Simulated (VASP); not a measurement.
# Counting the atoms in a cell of TiPt₃

TiPt₃ (space group Pm3̄m, No. 221), a = 3.892 Å. Cell and atoms were relaxed with PBEsol in VASP.

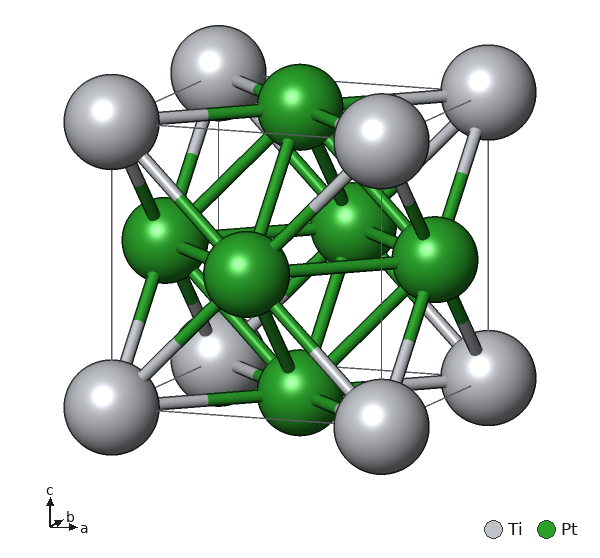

The picture shows more atoms than one cell owns: a corner is shared by eight cells, an edge by four and a face by two. That gives:

```
element        place  drawn  share of each  atoms
     Ti  at a corner      8            1/8      1
     Pt    on a face      6            1/2      3
```

So the cell holds 1 Ti and 3 Pt, which is one formula unit of TiPt₃.

Its volume is 58.97 Å³ and the atoms in it weigh 633.12 u, so the density is 633.12 × 1.6605 / 58.97 = 17.83 g/cm³.

Cost of the run (VASP, cell relaxation, PBEsol, TiPt3, 4 atoms, k-mesh 6×6×6, cutoff 350 eV): 10 s of wall time on 8 MPI ranks of AMD EPYC 7R43 (Zen 3), shared host.
